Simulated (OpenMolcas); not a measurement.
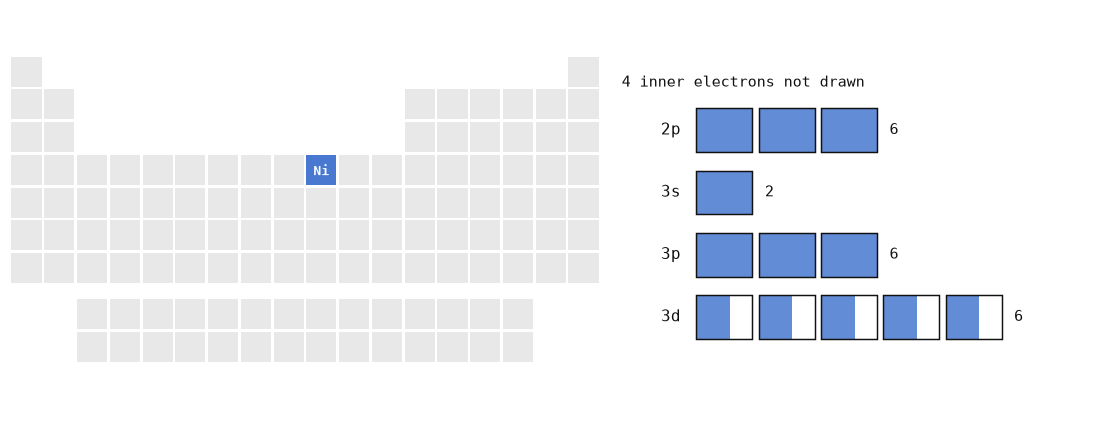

Left, the place of nickel in the periodic table; right, the outer shells of the leading configuration of the lowest level: a box for each of the 2l + 1 orbitals, shaded by the share of the shell that is filled, with the electron count at the right.

# Run report: Ni⁴⁺, multiconfigurational calculation (part 1 of 2)

- system: Ni⁴⁺, among 4 point charges of −1.5 e at 2.31 Å, tetrahedron (Td), whose field is part of the energies.
- method: state-averaged CASSCF, active space 6 electrons in the shell 3d, basis ANO-RCC-VTZP, DKH2 scalar Hamiltonian, spin-orbit coupling by RASSI with atomic mean-field integrals (OpenMolcas)

## Log (extracts)
```
--- SEWARD ---
Basis set label: NI.ANO-RCC...6S5P3D2F1G.

      Electronic valence basis set:
      ------------------
      Associated Effective Charge  28.000000 au
      Associated Actual Charge     28.000000 au
      Nuclear Model: Point charge

      Shell  nPrim  nBasis  Cartesian Spherical Contaminant
         s      21       6        X
         p      15       5        X
         d      10       3                 X
         f       6       2                 X
         g       4       1                 X
                  Relativistic Douglas-Kroll-Hess integrals:
                    - DKH order of Hamiltonian: 2
                    - DKH order of Properties : 0
                  Atomic mean-field integrals
--- RASSCF ---
Wave function specifications:
      -----------------------------

      Number of closed shell electrons          18
      Number of electrons in active shells       6
      Max number of holes in RAS1 space          0
      Max nr of electrons in RAS3 space          0
      Number of inactive orbitals                9
      Number of active orbitals                  5
      Number of secondary orbitals              45
      Spin quantum number                      2.0
      State symmetry                             1
Orbital specifications:
      -----------------------

      Symmetry species                           1
                                                 a
      Frozen orbitals                            0
      Inactive orbitals                          9
      Active orbitals                            5
      RAS1 orbitals                              0
      RAS2 orbitals                              5
      RAS3 orbitals                              0
      Secondary orbitals                        45
      Deleted orbitals                           0
      Number of basis functions                 59
      Number of CSFs                             5
      Number of root(s) required                 5
      Iter CI   SX   CI       RASSCF       Energy    max ROT     max BLB   max BLB  Level Ln srch  Step   QN
          iter iter root      energy       change     param      element    value   shift minimum  type update
 Nr of preliminary CI iterations:   1
      Total energies have been shifted. Add                -1000.00 au
        1   1   10    0  -519.60121524    0.00E+00  -2.06E-01*  13  30 1  8.53E-01*  0.00   0.00    SX    NO
        2   1   11    0  -520.46699425   -8.66E-01*  4.73E-02    9  23 1  4.10E-01*  0.00   0.00    SX    NO
        3   1   10    0  -520.54233407   -7.53E-02* -2.97E-02    7  21 1 -1.44E-01*  0.00   0.00    SX    NO
        4   1   10    0  -520.55411677   -1.18E-02* -1.74E-02    8  22 1  9.32E-02*  0.00   0.00    SX    NO
        5   1    9    0  -520.55783108   -3.71E-03*  6.45E-03    7  21 1 -5.30E-02*  0.00   0.63    QN   YES
        6   1    7    0  -520.55983609   -2.01E-03*  2.87E-04    9  23 1 -1.61E-03*  0.00   1.04    QN   YES
        7   1    5    0  -520.55983872   -2.62E-06* -4.80E-06    8  22 1  4.05E-05   0.00   1.00    QN   YES
        8   1    4    0  -520.55983872   -1.19E-09  -6.64E-07    6  17 1 -6.62E-06   0.00   1.11    QN   YES
      Convergence after  8 iterations
        9   1    4    0  -520.55983872   -2.18E-11  -6.64E-07    8  22 1 -1.31E-07   0.00   1.11    QN   YES
      Natural orbitals and occupation numbers for root  1
      sym 1:   1.000000   1.000000   1.000000   1.000000   2.000000
      Natural orbitals and occupation numbers for root  2
      sym 1:   1.000000   1.000000   2.000000   1.000000   1.000000
      Natural orbitals and occupation numbers for root  3
      sym 1:   1.000000   2.000000   1.000000   1.000000   1.000000
::    RASSCF root number  1 Total energy:  -1520.56057907
::    RASSCF root number  2 Total energy:  -1520.56057907
::    RASSCF root number  3 Total energy:  -1520.55934515
::    RASSCF root number  4 Total energy:  -1520.55934515
::    RASSCF root number  5 Total energy:  -1520.55934515
--- RASSCF ---
Wave function specifications:
      -----------------------------

      Number of closed shell electrons          18
      Number of electrons in active shells       6
      Max number of holes in RAS1 space          0
      Max nr of electrons in RAS3 space          0
      Number of inactive orbitals                9
      Number of active orbitals                  5
      Number of secondary orbitals              45
      Spin quantum number                      1.0
      State symmetry                             1
Orbital specifications:
      -----------------------

      Symmetry species                           1
                                                 a
      Frozen orbitals                            0
      Inactive orbitals                          9
      Active orbitals                            5
      RAS1 orbitals                              0
      RAS2 orbitals                              5
      RAS3 orbitals                              0
      Secondary orbitals                        45
      Deleted orbitals                           0
      Number of basis functions                 59
      Number of CSFs                            45
      Number of root(s) required                45
      Iter CI   SX   CI       RASSCF       Energy    max ROT     max BLB   max BLB  Level Ln srch  Step   QN
          iter iter root      energy       change     param      element    value   shift minimum  type update
 Nr of preliminary CI iterations:   1
      Total energies have been shifted. Add                -1000.00 au
        1   1    9    0  -520.35604137    0.00E+00  -7.55E-03   13  30 1 -2.08E-02*  0.00   0.00    SX    NO
        2   1    9    0  -520.35656993   -5.29E-04* -2.35E-03    7  21 1 -1.52E-02*  0.00   0.00    SX    NO
        3   1    8    0  -520.35664598   -7.60E-05* -1.50E-03    7  21 1  7.04E-03*  0.00   0.00    SX    NO
        4   1    8    0  -520.35667130   -2.53E-05* -8.71E-04    7  21 1 -4.52E-03*  0.00   0.00    SX    NO
        5   1    7    0  -520.35668035   -9.05E-06* -3.28E-04    7  21 1  2.66E-03*  0.00   0.63    QN   YES
        6   1    3    0  -520.35668539   -5.04E-06*  7.02E-07   13  35 1  3.67E-06   0.00   1.00    QN   YES
        7   1    2    0  -520.35668539   -2.05E-11   7.52E-08    6  17 1  6.58E-07   0.00   1.21    QN   YES
      Convergence after  7 iterations
        8   1    2    0  -520.35668539   -1.14E-12   7.52E-08    6  17 1  1.62E-07   0.00   1.21    QN   YES
      Natural orbitals and occupation numbers for root  1
      sym 1:   1.034314   0.913160   1.495216   1.050073   1.507237
      Natural orbitals and occupation numbers for root  2
      sym 1:   0.910299   1.037869   1.505445   1.048255   1.498131
      Natural orbitals and occupation numbers for root  3
      sym 1:   0.911157   1.038946   1.506753   1.046685   1.496458
::    RASSCF root number  1 Total energy:  -1520.42792800
::    RASSCF root number  2 Total energy:  -1520.42792800
::    RASSCF root number  3 Total energy:  -1520.42792800
::    RASSCF root number  4 Total energy:  -1520.42774581
::    RASSCF root number  5 Total energy:  -1520.42774581
::    RASSCF root number  6 Total energy:  -1520.42696968
::    RASSCF root number  7 Total energy:  -1520.42696968
::    RASSCF root number  8 Total energy:  -1520.42696968
::    RASSCF root number  9 Total energy:  -1520.42667888
::    RASSCF root number 10 Total energy:  -1520.42667888
::    RASSCF root number 11 Total energy:  -1520.42667888
::    RASSCF root number 12 Total energy:  -1520.41190243
::    RASSCF root number 13 Total energy:  -1520.41190243
::    RASSCF root number 14 Total energy:  -1520.41190243
::    RASSCF root number 15 Total energy:  -1520.40793944
::    RASSCF root number 16 Total energy:  -1520.40756888
::    RASSCF root number 17 Total energy:  -1520.40756888
::    RASSCF root number 18 Total energy:  -1520.40756888
::    RASSCF root number 19 Total energy:  -1520.40714970
::    RASSCF root number 20 Total energy:  -1520.40714970
::    RASSCF root number 21 Total energy:  -1520.40714970
::    RASSCF root number 22 Total energy:  -1520.39325301
::    RASSCF root number 23 Total energy:  -1520.39287586
::    RASSCF root number 24 Total energy:  -1520.39287586
::    RASSCF root number 25 Total energy:  -1520.39287586
::    RASSCF root number 26 Total energy:  -1520.39265495
::    RASSCF root number 27 Total energy:  -1520.39265495
::    RASSCF root number 28 Total energy:  -1520.39190488
::    RASSCF root number 29 Total energy:  -1520.39190488
::    RASSCF root number 30 Total energy:  -1520.39190488
--- RASSCF ---
Wave function specifications:
      -----------------------------

      Number of closed shell electrons          18
      Number of electrons in active shells       6
      Max number of holes in RAS1 space          0
      Max nr of electrons in RAS3 space          0
      Number of inactive orbitals                9
      Number of active orbitals                  5
      Number of secondary orbitals              45
      Spin quantum number                      0.0
      State symmetry                             1
Orbital specifications:
      -----------------------

      Symmetry species                           1
                                                 a
      Frozen orbitals                            0
      Inactive orbitals                          9
      Active orbitals                            5
      RAS1 orbitals                              0
      RAS2 orbitals                              5
      RAS3 orbitals                              0
      Secondary orbitals                        45
      Deleted orbitals                           0
      Number of basis functions                 59
      Number of CSFs                            50
      Number of root(s) required                50
      Iter CI   SX   CI       RASSCF       Energy    max ROT     max BLB   max BLB  Level Ln srch  Step   QN
          iter iter root      energy       change     param      element    value   shift minimum  type update
 Nr of preliminary CI iterations:   1
      Total energies have been shifted. Add                -1000.00 au
        1   1    9    0  -520.25543156    0.00E+00  -3.20E-03   12  29 1 -8.69E-03*  0.00   0.00    SX    NO
        2   1    8    0  -520.25556466   -1.33E-04* -9.79E-04    7  21 1 -7.58E-03*  0.00   0.00    SX    NO
        3   1    8    0  -520.25558359   -1.89E-05*  6.34E-04    7  21 1  3.55E-03*  0.00   0.00    SX    NO
        4   1    7    0  -520.25559000   -6.41E-06*  3.70E-04    7  21 1 -2.29E-03*  0.00   0.00    SX    NO
        5   1    7    0  -520.25559231   -2.31E-06*  1.40E-04    7  21 1  1.35E-03*  0.00   0.62    QN   YES
        6   1    3    0  -520.25559363   -1.31E-06* -2.22E-07    6  17 1  1.51E-06   0.00   1.00    QN   YES
        7   1    2    0  -520.25559363   -2.05E-12  -3.40E-08    7  21 1 -3.30E-07   0.00   2.50    QN   YES
      Convergence after  7 iterations
        8   1    2    0  -520.25559363   -1.36E-12  -3.40E-08    7  24 1 -7.58E-08   0.00   2.50    QN   YES
      Natural orbitals and occupation numbers for root  1
      sym 1:   0.875082   0.883311   1.100526   1.725185   1.415896
      Natural orbitals and occupation numbers for root  2
      sym 1:   0.805420   1.030864   1.725185   1.022635   1.415896
      Natural orbitals and occupation numbers for root  3
      sym 1:   0.939828   1.242508   0.897625   1.057543   1.862496
::    RASSCF root number  1 Total energy:  -1520.36196596
::    RASSCF root number  2 Total energy:  -1520.36196596
::    RASSCF root number  3 Total energy:  -1520.36187320
::    RASSCF root number  4 Total energy:  -1520.36187320
::    RASSCF root number  5 Total energy:  -1520.36187320
::    RASSCF root number  6 Total energy:  -1520.36160508
::    RASSCF root number  7 Total energy:  -1520.36072140
::    RASSCF root number  8 Total energy:  -1520.36072140
::    RASSCF root number  9 Total energy:  -1520.36072140
::    RASSCF root number 10 Total energy:  -1520.36054040
::    RASSCF root number 11 Total energy:  -1520.36054040
::    RASSCF root number 12 Total energy:  -1520.36054040
::    RASSCF root number 13 Total energy:  -1520.36038955
::    RASSCF root number 14 Total energy:  -1520.35113440
::    RASSCF root number 15 Total energy:  -1520.35113440
::    RASSCF root number 16 Total energy:  -1520.35113440
::    RASSCF root number 17 Total energy:  -1520.35007501
::    RASSCF root number 18 Total energy:  -1520.35007501
::    RASSCF root number 19 Total energy:  -1520.34967703
::    RASSCF root number 20 Total energy:  -1520.34967703
::    RASSCF root number 21 Total energy:  -1520.34967703
::    RASSCF root number 22 Total energy:  -1520.34915773
::    RASSCF root number 23 Total energy:  -1520.31557776
::    RASSCF root number 24 Total energy:  -1520.29920823
::    RASSCF root number 25 Total energy:  -1520.29920823
::    RASSCF root number 26 Total energy:  -1520.29798250
::    RASSCF root number 27 Total energy:  -1520.29798250
::    RASSCF root number 28 Total energy:  -1520.29798250
::    RASSCF root number 29 Total energy:  -1520.25744112
::    RASSCF root number 30 Total energy:  -1520.25744112
```

(Continued in part 2.) Outcome of the run: converged.

Run time: the OpenMolcas run behind this took 22 s on one thread of Arm Neoverse V2. The command was `OMP_NUM_THREADS=1 MOLCAS_MEM=1689 MOLCAS_PROJECT=a pymolcas a.inp > a.log`. The host was shared with other jobs.
